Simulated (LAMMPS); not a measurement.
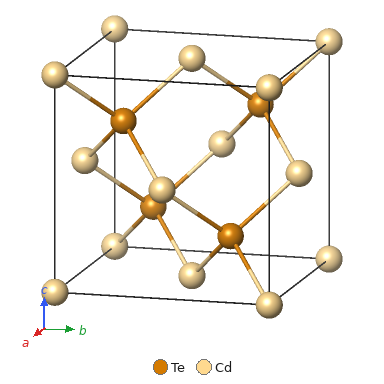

System: CdTe, space group F-43m (No. 216). The picture shows the conventional cell.

The given structure:
```
CELL_PARAMETERS angstrom
0.00000 3.20500 3.20500
3.20500 0.00000 3.20500
3.20500 3.20500 0.00000
ATOMIC_POSITIONS crystal
Te 0.75000 0.75000 0.75000
Cd 0.00000 0.00000 0.00000
```

Calculation (LAMMPS 22 Jul 2025 update 4): interatomic potential or force field; energies at scaled volumes of the given cell, shape and fractions fixed unless a setting frees them, counted from the fit's minimum, third-order Birch-Murnaghan fit.

method analytic-bond-order; potentials CdTeZn.bop.table.

What does the calculation give for the energy and pressure against volume? The volume takes the values 27.98, 29.89, 31.84, 33.74, 35.65, 37.60, 39.51 Å³/atom.

A third-order Birch–Murnaghan fit gives V0 = 34.12 Å³/atom, B0 = 36.2 GPa and B′ = 3.5. The energy is 167 meV/atom at volume 27.98 Å³/atom and 77 meV/atom at 39.51 Å³/atom; the lowest computed point is at volume 33.74 Å³/atom (0 meV/atom). The pressure falls from 10.27 GPa at volume 27.98 Å³/atom to −4.00 GPa at 39.51 Å³/atom, and changes sign near 34.1 Å³/atom.

```tsv
volume (Å³/atom)	energy (meV/atom)	pressure (GPa)
27.98	167	10.27
29.89	72	5.99
31.84	19	2.90
33.74	0	0.38
35.65	7	-1.51
37.60	35	-2.95
39.51	77	-4.00
```

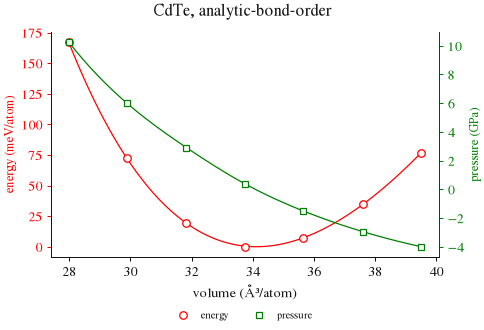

The LAMMPS run behind this took 0.23 s of wall time on one thread of Arm Neoverse V1. The command was `lmp -in in.lammps -log none -nocite`. The host was shared with other jobs.
